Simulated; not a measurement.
# Al2O3 (R-3c):V_Al, thermodynamic levels from a 80-atom cell, part 2 of 2

Aim: at which Fermi levels does V_Al in Al2O3 (R-3c) change its charge? The model is a cell of 80 host atoms with 1 Al taken out.

Place-levels on PBEsol runs: charge-transition levels and formation energies with image-charge correction and potential alignment at the atomic sites; PAW set soft_1.

So far. Step 3 (place-levels, PBEsol): Under PBEsol the gap is 6.04 eV, (+1/0) 0.00 (with band filling), (0/−1) 0.57, (−1/−2) 1.16, (−2/−3) 1.80 eV.

### Step 3. place-levels, PBEsol (continued)

Limit set by the element alone; other compounds of these elements are not counted. Chemical potentials from the elements' reference states: O 0.00 eV, Al -7.73 eV. Formation energy by charge state (O-rich; gap 6.04 eV):

```
charge  at valence top (eV)  at conduction bottom (eV)  correction included (eV)
    +1                 4.65                      10.69                     -0.21
     0                 4.65                       4.65                      0.00
    −1                 5.22                      -0.82                      0.55
    −2                 6.38                      -5.69                      1.50
    −3                 8.18                      -9.94                      2.86
```

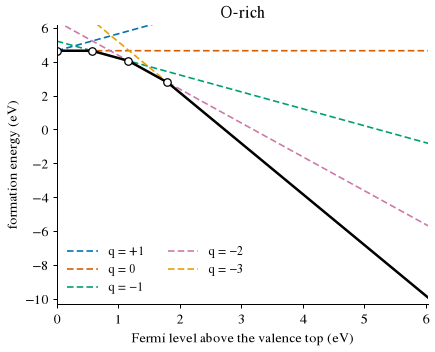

Formation energy against Fermi level; the thick line follows the lowest charge state and circles mark the transition levels.

Charge transition levels, in eV, zero at the valence-band top of the host:

```
      conduction bottom  valence top
V_Al               6.04         0.00
```

```
        level  energy (eV)
V_Al   (+1/0)         0.00
V_Al   (0/−1)         0.57
V_Al  (−1/−2)         1.16
V_Al  (−2/−3)         1.80
```

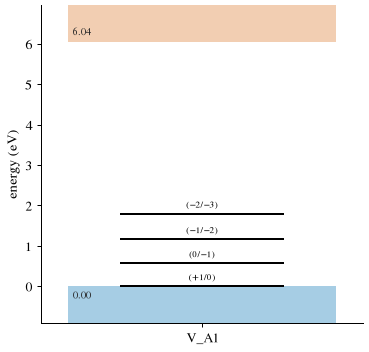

Charge transition levels. Shaded: valence and conduction bands.

### Step 4. Placing the levels, r2SCAN

r2SCAN on the same structure is run to see how far the result rests on the functional, though not on the errors that semilocal functionals share; the sampling changes too, to one point at (¼, ¼, ¼), so differences hold both changes.

qm3.r2scan/input.yaml

```yaml
crystal:
  checkpoint: "../qm3.relax.run"
  host: checkpoint
total_charge: -3
basis:
  ecutwfc: 500
  xc_grid: 2
hamiltonian:
  xc: r2scan
  pseudopotentials: { kind: paw, paw: { folder: soft_1 } }
kpoints:
  mp_grid: { grid: [1, 1, 1], shift: [0.25, 0.25, 0.25] }
scf:
  occupations: { method: fermi_dirac, width: 0.01 }
  max_iter: 100
output:
  forces: true
  eigenvalues: true
  charged_corrections:
    epsilon: [3.29, 3.29, 3.26]
    static_epsilon: [9.66, 9.66, 11.75]
    defect_position: [0.426023, 0.426023, 0.426023]
checkpoint:
  write: "../qm3.r2scan.run"
  compress: false
  write_wavefunctions: false
  write_every: 100000
```

Wall time 31 s (4 threads of Intel Xeon Platinum 8259CL at 2.50GHz (Skylake/Cascade Lake), shared host); peak memory 1.8 GiB.

levels.r2scan.yaml

```yaml
host:
  run: host.r2scan.run
  levels_from: { run: edges.r2scan.run }
states: [qm3.r2scan.run, qm2_M1.r2scan.run, qm1.r2scan.run, qm1_M2.r2scan.run, q0_M1.r2scan.run, q0_M3.r2scan.run, qp1.r2scan.run, qp1_M2.r2scan.run]
geometry_from:
  qm3.r2scan.run: qm3.relax.run
  qm2_M1.r2scan.run: qm2_M1.relax.run
  qm1.r2scan.run: qm1.relax.run
  qm1_M2.r2scan.run: qm1_M2.relax.run
  q0_M1.r2scan.run: q0_M1.relax.run
  q0_M3.r2scan.run: q0_M3.relax.run
  qp1.r2scan.run: qp1.relax_smeared.run
  qp1_M2.r2scan.run: qp1_M2.relax.run
  host.r2scan.run: host.relax.run
chemical_potentials:
  Al:
    energy: -540.418346
    dataset: <sha256 of the dataset>
```

Command:

```sh
$ dft place-levels levels.r2scan.yaml -- --threads 4 --pin off --max-ram 7536MiB
```

Elapsed: 1 s, on 4 threads.

Under r2SCAN the gap is 7.03 eV, (+1/0) 0.19, (0/−1) 0.73, (−1/−2) 1.42, (−2/−3) 1.91 eV; the stage before (PBEsol, at other k-points) gave a gap of 6.04 eV and levels within 0.26 eV of these.

### Step 5. Another choice

The levels are placed again with one choice changed, to see how much they rest on it.

levels.try1.yaml is levels.point.yaml with these lines changed:

```diff
-epsilon: [3.29, 3.29, 3.26]
-static_epsilon: [9.66, 9.66, 11.75]
+epsilon: 4.36
+static_epsilon: 13.71
```

Command:

```sh
$ dft place-levels levels.try1.yaml -- --threads 4 --pin off --max-ram 7536MiB
```

It took 1.6 s on 4 threads of Intel Xeon Platinum 8259CL at 2.50GHz (Skylake/Cascade Lake), shared host.

The change: single dielectric constants in place of the tensors, a third over their means.

Levels in eV above the valence top; the changed ones are not the defect's:

```
           gap (eV)  (+1/0)  (0/−1)  (−1/−2)  (−2/−3)
  changed      6.04    0.01    0.53     1.05     1.60
as set up      6.04    0.00    0.57     1.16     1.80
```

The largest shift is 0.19 eV, band-filling terms included.

### Step 6. The ladder

Levels between neighbouring charges, in eV above each run's own valence top:

```
                                        gap (eV)  (+1/0)  (0/−1)  (−1/−2)  (−2/−3)  CPU time a state at this stage (restarts are quicker than cold starts)
            PBEsol, 2×2×2 shifted mesh      6.04    0.00    0.57     1.16     1.80                                                                 7.6 min
r2SCAN on PBEsol structures, (¼, ¼, ¼)      7.03    0.19    0.73     1.42     1.91                                                                 6.1 min
```

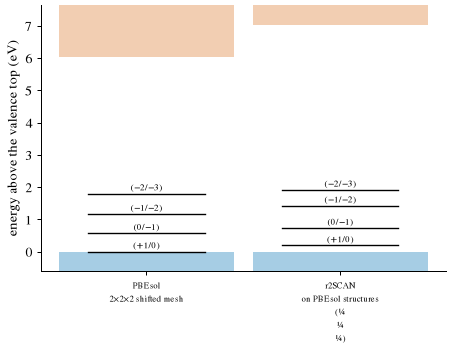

Levels between stable charges at each rung, each against its own band edges (shaded).

### Step 7. Summary of results

* gap of the host: 6.04 eV (PBEsol)
* level (plus 1/0): 0.00 eV above the valence top (-0.03 eV above the valence top without the band-filling term)
* level (0/minus 1): 0.57 eV above the valence top
* level (minus 1/minus 2): 1.16 eV above the valence top
* level (minus 2/minus 3): 1.80 eV above the valence top
* lowest of the charges placed, just above the valence top (0.02 eV): 0
* lowest of the charges placed, just below the conduction bottom (0.02 eV): −3
* lowest formation energy at mid-gap of the charges run, Al-rich: 6.85 eV
* lowest formation energy at mid-gap of the charges run, O-rich: -0.88 eV

**Reading.** Of the charges placed (−3, −2, −1, 0 and +1), the lowest changes at 0.57 eV (0/−1), 1.16 eV (−1/−2) and 1.80 eV (−2/−3) above the valence top, in a gap of 6.04 eV. Charges below −3 were not placed, so these runs say nothing of levels that involve them. States placed: +1 at 2 μB and 0 μB; 0 at 3 μB and 1 μB; −1 at 2 μB and 0 μB; −2 at 1 μB; −3 at 0 μB. Other spin states or structures, where not listed, weren't placed. The program finds carriers beyond a band edge of the host and adds a band-filling term at charge +1 (-0.03 eV); steps to such a charge show no bound level, and a defect level inside a band would be read the same way. Corrections reach 2.9 eV, so the cell is small for these charges and their levels are rough. What this leaves open: PBEsol makes the gap too small and tends to spread out bound carriers; where a gas molecule sets a chemical potential or the host's formation energy, its binding is uncorrected; force components of up to 0.21 eV/Å remain in a run at the final settings.

Comparison with the measured values:

| quantity | measured | PBEsol | r2SCAN |
| --- | --- | --- | --- |
| band gap (least gap of the host; the measured gap is an optical one, which needn't be the least gap) (eV) | 8.7 | 6.04 (-2.66 eV) | 7.03 (-1.67 eV) |

Measured values from pmc:5906618 (2018).

How well it matches: For the band gap, of the levels listed nearest comes r2SCAN (-1.67 eV, a clear miss) and farthest PBEsol (-2.66 eV, a clear miss). Local and semilocal functionals usually give gaps below the measured ones. An optical gap can lie under the band gap by the exciton's binding. Zero-point and thermal motion shift the measured gap.

[Logs are printed without paths, hosts, clocks, repeated set-up lines and the standing remarks that a program may print on its own settings, such as how far it seeks lower states.]

[Hosts, paths, dates, database ids (printed as entryN), source tags and the programs' standing remarks are cut or masked in the printed files.]

[Where a table of states has a column of steps, it counts the stored structures, which are thinned; the runs took as many ionic steps or more.]

[A defect's name tells the site on which it was built; relaxed atoms can leave that site.]

[For some hosts the program warned that the k-mesh of the response run may be too coarse for force constants and the static dielectric constant; such warnings are not shown here.]
